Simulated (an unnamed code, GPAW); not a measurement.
**NaTaO2 (model structure): what the settings do to the optical spectrum**

Settings are changed, step by step, from a base run on NaTaO2 (model structure). The cell was made here by substitution or stacking, whether or not such a phase is known. It was built so: All Li replaced by Na and V replaced by Ta in the R-3m structure of LiVO2. The cell is first relaxed with the unnamed code.

Main program and level: GPAW 26.7.0; DFT, revPBE, plane-wave PAW (GPAW data sets), scalar-relativistic, RPA, optical limit.

### Step 1. The starting structure

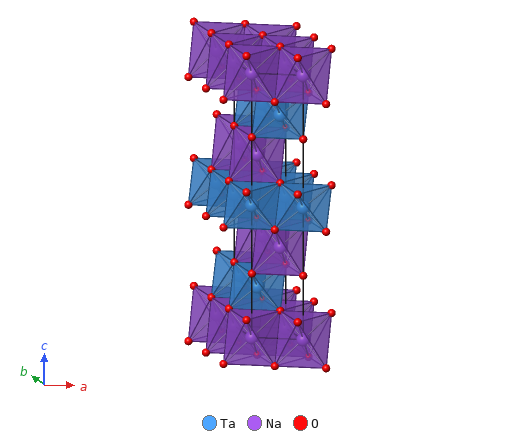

The cell as given, slightly off an axis (tantalum blue, sodium purple, oxygen red). 1×2×1 cells are drawn. This picture shows the conventional cell, with its axes. Some periodic images of atoms are drawn too.

Structure file:

```cif
data_structure
_symmetry_space_group_name_H-M 'R-3m:H'
_symmetry_Int_Tables_number 166
_cell_length_a 3.1774
_cell_length_b 3.1774
_cell_length_c 16.5441
_cell_angle_alpha 90.000
_cell_angle_beta 90.000
_cell_angle_gamma 120.000
_cell_volume 144.65
loop_
_atom_site_label
_atom_site_type_symbol
_atom_site_symmetry_multiplicity
_atom_site_Wyckoff_symbol
_atom_site_fract_x
_atom_site_fract_y
_atom_site_fract_z
_atom_site_occupancy
Ta1 Ta 3 b 0.66667 0.33333 0.83333 1
Na1 Na 3 a 0.00000 0.00000 0.00000 1
O1 O 6 c 0.00000 0.00000 0.75820 1
```

### Step 2. Relaxation

The structure was built or cut out here, so it is relaxed before any spectrum is computed.

This step: DFT, revPBE, plane-wave PAW, default files, scalar-relativistic, relaxation (unnamed code).

The input, input.yaml:

```yaml
crystal:
  lattice:
    - [1.5886819006, 0.9172259213, 5.5146872503]
    - [-1.5886819006, 0.9172259213, 5.5146872503]
    - [0.0, -1.8344518476, 5.5146872494]
  atoms:
    - { symbol: Ta, position: [0.5, 0.5, 0.5] }
    - { symbol: Na, position: [0.0, 0.0, 0.0] }
    - { symbol: O, position: [0.7582, 0.7582, 0.7582] }
    - { symbol: O, position: [0.2418, 0.2418, 0.2418] }
kpoints:
  mp_grid: { grid: [8, 8, 8] }
scf:
  occupations: { method: fermi_dirac, width: 0.05 }
hamiltonian:
  xc: revpbe
output:
  forces: true
  stress: true
relax:
  f_tol: 0.02
  max_steps: 50
  cell: {}
```

Launch:

```bash
> dft run input.yaml --threads 1 --pin off --max-ram 4096MiB --backend cpu --events-out ev --progress --plain --runs-dir out
```

Numbers of over 12 decimals in the logs are rounded to 6 here.

What it wrote:

```text
[...]
F+E_penalty+E_count = -12569.69356676 eV   max|allowed force component| = 3.004e-4 eV/Å   (the final SCF, on the basis selected at the relaxed cell)
  cell:  # Å, volume = 45.7129 Å³
    - [1.476068, 0.852208, 6.056691]
    - [-1.476068, 0.852208, 6.056691]
    - [0, -1.704416, 6.056691]
  atoms:
    - { symbol: Ta, position: [0.5, 0.5, 0.5] }
    - { symbol: Na, position: [0, 0, 0] }
    - { symbol: O, position: [0.756892, 0.756892, 0.756892] }
    - { symbol: O, position: [0.243108, 0.243108, 0.243108] }
[key lines of the parts left out:]
SCF converged after 6 iterations
Free energy (F): -12569.693567 eV
Fermi energy:    13.339264 eV
P = ⅓ Tr σ = 0.0120 GPa (0.120 kbar)
```

It took 29 s on 1 thread of Arm Neoverse V2, shared host; peak memory 0.36 GiB.

Relaxation path:

```
step  energy less that of the first step (eV)  largest force component (eV/Å)  pressure (GPa)  volume (Å³)
   1                                   0.0000                          0.1586           -6.81        48.22
   2                                  -0.3249                          0.4165           -0.52        46.25
   3                                  -0.4120                          0.3915            0.94        44.94
   4                                  -0.4244                          0.0731           -0.01        45.64
   5                                  -0.4269                          0.0147           -0.03        45.58
   6                                  -0.4269                          0.0004            0.01        45.59
  7*                                  -0.4375                          0.0012            0.24        45.59
   8                                  -0.4383                          0.0001            0.04        45.70
   9                                  -0.4382                          0.0001            0.00        45.71
 10*                                  -0.4386                          0.0003            0.01        45.71
```

Relaxation steps marked * repeat the geometry before them on a plane-wave basis chosen anew for their cell, so energy and pressure can jump there.

The run keeps the 12 symmetry operations that it works with, so distortions that break them were not tested.

```
conventional cell, symmetrised  before   after  change
                         a (Å)   3.177   2.952  -7.1 %
                         b (Å)   3.177   2.952  -7.1 %
                         c (Å)  16.544  18.170  +9.8 %
              volume (Å³/atom)   12.05   11.43  -5.2 %
```

The atoms that moved most (Å, as changes of fractional coordinates times the final cell):

```
atom     dx     dy      dz  length
  O4  0.000  0.000   0.024   0.024
  O3  0.000  0.000  -0.024   0.024
```

The relaxed structure:

```cif
data_structure
_symmetry_space_group_name_H-M 'P 1'
_symmetry_Int_Tables_number 1
_cell_length_a 6.2919
_cell_length_b 6.2919
_cell_length_c 6.2919
_cell_angle_alpha 27.136
_cell_angle_beta 27.136
_cell_angle_gamma 27.136
_cell_volume 45.71
loop_
_atom_site_label
_atom_site_type_symbol
_atom_site_fract_x
_atom_site_fract_y
_atom_site_fract_z
_atom_site_occupancy
Ta1 Ta 0.50000 0.50000 0.50000 1
Na2 Na 0.00000 0.00000 0.00000 1
O3 O 0.75689 0.75689 0.75689 1
O4 O 0.24311 0.24311 0.24311 1
```

The relaxation ends with a largest force component of 3.0e-4 eV/Å and a pressure of 0.01 GPa.

### Step 3. Ground state

The self-consistent density comes first; it also tells whether there is a gap, which decides the occupations and the need for a Drude term.

This step: DFT, revPBE, plane-wave PAW (GPAW data sets), scalar-relativistic, ground state (GPAW 26.7.0).

The input, gs.py:

```python
from ase import Atoms
from ase.dft.bandgap import bandgap
from gpaw import GPAW, PW, FermiDirac

atoms = Atoms(['Ta', 'Na', 'O', 'O'],
              cell=[[1.476067874886, 0.852208183010, 6.056691099000],
                    [-1.476067874886, 0.852208183010, 6.056691099000],
                    [0.000000000000, -1.704416371713, 6.056691098199]],
              scaled_positions=[[0.500000000000, 0.500000000000, 0.500000000000],
                                [0.000000000000, 0.000000000000, 0.000000000000],
                                [0.756892086400, 0.756892086400, 0.756892086400],
                                [0.243107913600, 0.243107913600, 0.243107913600]],
              pbc=[True, True, True])
atoms.calc = GPAW(mode=PW(450), xc='revPBE', kpts={'size': (9, 9, 9), 'gamma': True},
                  occupations=FermiDirac(0.05), maxiter=150, txt='gs.txt')
print('energy (eV)', atoms.get_potential_energy())
print('Fermi level (eV)', atoms.calc.get_fermi_level())
print('valence electrons', atoms.calc.get_number_of_electrons())
print('gap (eV)', bandgap(atoms.calc, output=None)[0])
print('direct gap (eV)', bandgap(atoms.calc, direct=True, output=None)[0])
atoms.calc.write('gs.gpw')
```

Launch:

```bash
> OMP_NUM_THREADS=1 python gs.py
```

What it wrote:

```text
__  _  _
 | _ |_)|_||  |
 |__||  | ||/\| - 26.7.0

Versions:
  Python: 3.12.14
  ASE:    3.29.0
  Numpy:  2.5.5
  Scipy:  1.18.1
  Libxc:  7.0.0

Input parameters:
  mode=PW(ecut=450.000000),
  kpts=MonkhorstPack(size=(9, 9, 9), gamma=True),
  maxiter=150,
  occupations=Occupations(name='fermi-dirac', width=0.05, fixmagmom=False),
  xc=XC(name='revPBE')

Diagonalizing LCAO Hamiltonian
Converting LCAO to pw mode

[...]
| band index |      eig [eV] | occ [0-2] |
|          0 |       -60.032 |     2.000 |
|        ... |               |           |
|          8 |       -10.550 |     2.000 |
|          9 |         0.614 |     2.000 |
[...]
|         22 |        15.211 |     0.000 |
|         23 |        21.241 |     0.000 |

No gap
No difference between direct/indirect transitions

--- standard output ---
energy (eV) -26.362821
Fermi level (eV) 8.882013
valence electrons 32.0
gap (eV) 0.0
direct gap (eV) 0.0
[key lines of the parts left out:]
Converged in 10 steps
Free energy:     -26.366734
dipole moment: (-0.000000, 0.000000, -16.828403)  # |e|*Ang
```

Numbers from this step:

```
energy       : -26.36 eV
Fermi energy : 8.882 eV
electrons    : 32
```

There are states at the Fermi level within the smearing, so the occupations stay smeared and the carriers get a Drude term.

### Step 4. Bands for the response

The response needs many more empty bands than the density does.

This step: DFT, revPBE, plane-wave PAW (GPAW data sets), scalar-relativistic, bands at fixed density (GPAW 26.7.0).

The input, nscf.py:

```python
from ase.dft.bandgap import bandgap
from gpaw import GPAW, FermiDirac

calc = GPAW('gs.gpw').fixed_density(kpts={'size': (12, 12, 12), 'gamma': True}, nbands=46, convergence={'bands': 40},
                                    occupations=FermiDirac(0.05), txt='nscf.txt')
print('gap (eV)', bandgap(calc, output=None)[0])
print('direct gap (eV)', bandgap(calc, direct=True, output=None)[0])
print('top band over the Fermi level (eV)', min(calc.get_eigenvalues(kpt=k)[39] for k in range(len(calc.get_ibz_k_points()))) - calc.get_fermi_level())
calc.write('full.gpw', mode='all')
```

Launch:

```bash
> OMP_NUM_THREADS=1 python nscf.py
```

What it wrote:

```text
Diagonalizing LCAO Hamiltonian
Converting LCAO to pw mode
convergence criteria:
- Maximum integral of absolute [eigenst]ate change: 4e-08 eV^2 / valence electron
maximum number of iterations: 150

SCF iterations
|iter     |      energy | eigst |  dens |
|iter:   1||             | +3.07 |       |
|iter:   2||             | +1.77 |       |
|iter:   3||             | +0.78 |       |
[...]
|iter:  10||             | -6.39 |       |
|iter:  11||             | -7.17 |       |
|iter:  12||             | -7.80c|       |
SCF steps: 12
  __  _  _
 | _ |_)|_||  |
 |__||  | ||/\| - 26.7.0

Versions:
  Python: 3.12.14
  ASE:    3.29.0
  Numpy:  2.5.5
  Scipy:  1.18.1
  Libxc:  7.0.0

Input parameters:
  mode=PW(ecut=450.000000),
  convergence={'bands': 40},
  gpts=array([32, 32, 32]),
  kpts=MonkhorstPack(size=(12, 12, 12), gamma=True),
  maxiter=150,
  nbands=46,
  occupations=Occupations(name='fermi-dirac', width=0.05, fixmagmom=False),
  parallel={},
  xc=XC(name='revPBE')

--- standard output ---
gap (eV) 0.0
direct gap (eV) 0.0
top band over the Fermi level (eV) 27.347995
```

### Step 5. Dielectric function, RPA

Local fields let the induced charge screen the field inside the cell, which as a rule lowers ε, most along directions where the density is uneven.

This step: DFT, revPBE, plane-wave PAW (GPAW data sets), scalar-relativistic, RPA, optical limit (GPAW 26.7.0).

The input, df.py:

```python
from gpaw.response.df import DielectricFunction

df = DielectricFunction('full.gpw', frequencies={'type': 'nonlinear', 'domega0': 0.03, 'omega2': 8},
                        ecut=30,
                        eta=0.1,
                        nbands=40,
                        rate=0.2,
                        txt='df.txt')
for direction in ['x', 'z']:
    df.get_dielectric_function(xc='RPA', direction=direction, filename=f'df_{direction}.csv')
```

Launch:

```bash
> OMP_NUM_THREADS=1 python df.py
```

What it wrote:

```text
Using integrator: PointIntegrator
NonLinearFrequencyDescriptor(from 0.000 to 100.485 eV, 541 points)
Nonperiodic BCs:  [False False False]
Using integrator: PointIntegrator
NonLinearFrequencyDescriptor(from 0.000 to 100.485 eV, 541 points)
Nonperiodic BCs:  [False False False]
Using integrator: PointIntegrator

Calculating chi0 body with:
    Ground state adapter containing:
    Number of spins: 1
    Number of kpoints: 1728
    Number of irreducible kpoints: 189
    Number of completely occupied states: 15
    Number of partially occupied states: 18

[...]
Integral kind: spectral function wings

Calculating drude chi0 with:
    Number of frequency points:541
    Plasma frequency decay rate: 0.2 eV

    Ground state adapter containing:
    Number of spins: 1
    Number of kpoints: 1728
    Number of irreducible kpoints: 189
    Number of completely occupied states: 15
    Number of partially occupied states: 18

Symmetries of q_c:
    Direct symmetries (Uq -> q): 12
    Indirect symmetries (TUq -> q): 0
In total 12 allowed symmetries.

189 groups of equivalent kpoints. 89.0625% reduction.

Integral kind: intraband
Plasma frequency:
[[6.46+0.j 0.  -0.j 0.  -0.j]
 [0.  -0.j 6.46+0.j 0.  +0.j]
 [0.  -0.j 0.  +0.j 0.74-0.j]]
```

The Im ε has structure finer than the step of the table below, so its rows give means over 2 eV, whole bins alone (the curve runs from 0.619 to 27.3 eV). Peaks (eV: height): E ∥ x 4.1: 2.61, 6.4: 3.75, 8.3: 5.90, 8.6: 5.89, 9.2: 5.85, 9.7: 6.12, 16.3: 1.85; E ∥ z 3.0: 1.52, 7.8: 1.64, 10.2: 3.81, 12.3: 3.28, 13.5: 2.62, 17.9: 1.67, 22.7: 1.38.

Sum at mesh points, not converged in k. The Im ε by photon energy; means over each step:

```
photon energy (eV)  E ∥ x  E ∥ z
                 2   7.07  0.591
                 4   1.64  0.699
                 6   2.43  0.731
                 8   5.33   1.52
                10   3.80   3.26
                12   1.16   2.77
                14   1.32   2.04
                16   1.47   1.35
                18   1.22   1.39
                20  0.780  0.799
                22  0.991   1.11
                24  0.676   1.06
                26  0.546  0.805
```

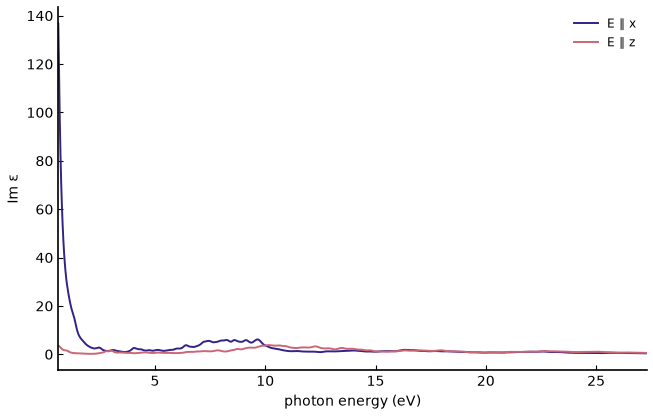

Im ε, plotted against photon energy.

### Step 6. Carrier damping, 0.01 eV

The Drude term's damping is changed.

Changes to df.py since step 5:

```diff
@@ -6,5 +6,5 @@
                         nbands=40,
-                        rate=0.2,
+                        rate=0.01,
                         txt='df.txt')
-for direction in ['x', 'z']:
+for direction in ['x']:
     df.get_dielectric_function(xc='RPA', direction=direction, filename=f'df_{direction}.csv')
```

Launch:

```bash
> OMP_NUM_THREADS=1 python df.py
```

What it wrote:

```text
Using integrator: PointIntegrator
NonLinearFrequencyDescriptor(from 0.000 to 100.485 eV, 541 points)
Nonperiodic BCs:  [False False False]
Using integrator: PointIntegrator
NonLinearFrequencyDescriptor(from 0.000 to 100.485 eV, 541 points)
Nonperiodic BCs:  [False False False]
Using integrator: PointIntegrator

Calculating chi0 body with:
    Ground state adapter containing:
    Number of spins: 1
    Number of kpoints: 1728
    Number of irreducible kpoints: 189
    Number of completely occupied states: 15
    Number of partially occupied states: 18

[...]
Integral kind: spectral function wings

Calculating drude chi0 with:
    Number of frequency points:541
    Plasma frequency decay rate: 0.01 eV

    Ground state adapter containing:
    Number of spins: 1
    Number of kpoints: 1728
    Number of irreducible kpoints: 189
    Number of completely occupied states: 15
    Number of partially occupied states: 18

Symmetries of q_c:
    Direct symmetries (Uq -> q): 12
    Indirect symmetries (TUq -> q): 0
In total 12 allowed symmetries.

189 groups of equivalent kpoints. 89.0625% reduction.

Integral kind: intraband
Plasma frequency:
[[6.46+0.j 0.  -0.j 0.  -0.j]
 [0.  -0.j 6.46+0.j 0.  +0.j]
 [0.  -0.j 0.  +0.j 0.74-0.j]]
```

The Im ε has structure finer than the step of the table below, so its rows give means over 1 eV, whole bins alone (the curve runs from 0.619 to 27.3 eV). Peaks (eV: height): base run 4.1: 2.61, 6.4: 3.75, 8.3: 5.90, 8.6: 5.89, 9.2: 5.85, 9.7: 6.12, 16.3: 1.85; carrier damping, 0.01 eV 4.1: 2.37, 6.4: 3.69, 8.3: 5.87, 8.6: 5.87, 9.2: 5.83, 9.7: 6.10, 16.3: 1.85.

The runs together. The Im ε by photon energy; means over each step:

```
photon energy (eV)  base run  carrier damping, 0.01 eV
                 2      4.12                      1.92
                 3      1.59                     0.980
                 4      1.74                      1.49
                 5      1.61                      1.48
                 6      2.43                      2.35
                 7      4.13                      4.08
                 8      5.43                      5.40
                 9      5.40                      5.38
                10      4.02                      4.01
                11      1.56                      1.55
                12      1.10                      1.09
                13      1.19                      1.18
                14      1.44                      1.43
                15      1.18                      1.17
                16      1.51                      1.50
                17      1.49                      1.49
                18      1.25                      1.25
                19     0.966                     0.964
                20     0.756                     0.754
                21     0.793                     0.791
                22      1.02                      1.02
                23     0.983                     0.982
                24     0.633                     0.632
                25     0.531                     0.530
                26     0.575                     0.574
```

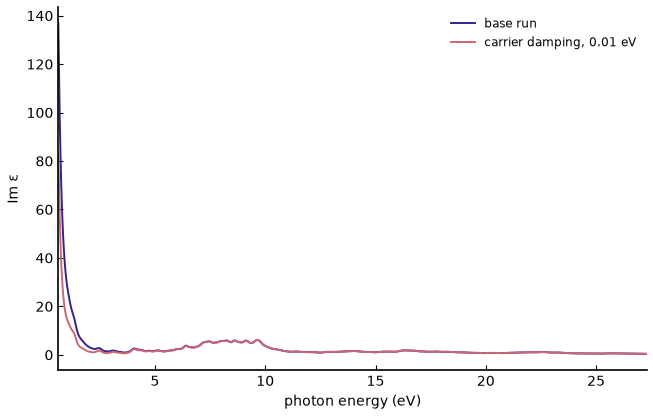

Im ε, plotted against photon energy.

### Step 7. Broadening, 0.3 eV

The broadening is typed; it stands in for lifetimes and for the finite mesh, and it sets peak heights.

Changes to df.py since step 6:

```diff
@@ -4,5 +4,5 @@
                         ecut=30,
-                        eta=0.1,
+                        eta=0.3,
                         nbands=40,
-                        rate=0.01,
+                        rate=0.2,
                         txt='df.txt')
```

Launch:

```bash
> OMP_NUM_THREADS=1 python df.py
```

What it wrote:

```text
Using integrator: PointIntegrator
NonLinearFrequencyDescriptor(from 0.000 to 100.485 eV, 541 points)
Nonperiodic BCs:  [False False False]
Using integrator: PointIntegrator
NonLinearFrequencyDescriptor(from 0.000 to 100.485 eV, 541 points)
Nonperiodic BCs:  [False False False]
Using integrator: PointIntegrator

Calculating chi0 body with:
    Ground state adapter containing:
    Number of spins: 1
    Number of kpoints: 1728
    Number of irreducible kpoints: 189
    Number of completely occupied states: 15
    Number of partially occupied states: 18

[...]
Integral kind: spectral function wings

Calculating drude chi0 with:
    Number of frequency points:541
    Plasma frequency decay rate: 0.2 eV

    Ground state adapter containing:
    Number of spins: 1
    Number of kpoints: 1728
    Number of irreducible kpoints: 189
    Number of completely occupied states: 15
    Number of partially occupied states: 18

Symmetries of q_c:
    Direct symmetries (Uq -> q): 12
    Indirect symmetries (TUq -> q): 0
In total 12 allowed symmetries.

189 groups of equivalent kpoints. 89.0625% reduction.

Integral kind: intraband
Plasma frequency:
[[6.46+0.j 0.  -0.j 0.  -0.j]
 [0.  -0.j 6.46+0.j 0.  +0.j]
 [0.  -0.j 0.  +0.j 0.74-0.j]]
```

The Im ε has structure finer than the step of the table below, so its rows give means over 2 eV, whole bins alone (the curve runs from 0.619 to 27.3 eV). Peaks (eV: height): base run 4.1: 2.61, 6.4: 3.75, 8.3: 5.90, 8.6: 5.89, 9.2: 5.85, 9.7: 6.12, 16.3: 1.85; broadening, 0.3 eV 8.2: 5.25.

The runs together. The Im ε by photon energy; means over each step:

```
photon energy (eV)  base run  broadening, 0.3 eV
                 2      7.07                8.55
                 4      1.64                1.81
                 6      2.43                2.55
                 8      5.33                4.95
                10      3.80                3.62
                12      1.16                1.30
                14      1.32                1.33
                16      1.47                1.43
                18      1.22                1.22
                20     0.780               0.821
                22     0.991               0.955
                24     0.676               0.689
                26     0.546               0.546
```

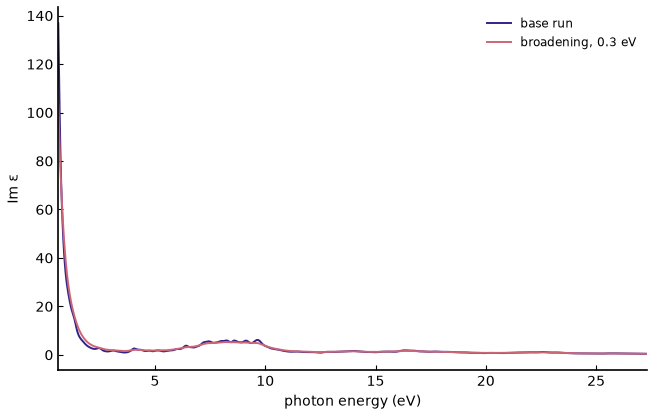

Im ε, plotted against photon energy.

(Part 1 of 2 ends here.)

[Machine, clock and banner lines and Python warnings are left out of the logs.]

[Logs are printed without paths, hosts, clocks, repeated set-up lines and the standing remarks that a program may print on its own settings, such as how far it seeks lower states.]

[Hosts, paths, dates, database ids (printed as entryN), source tags and the programs' standing remarks are cut or masked in the printed files.]
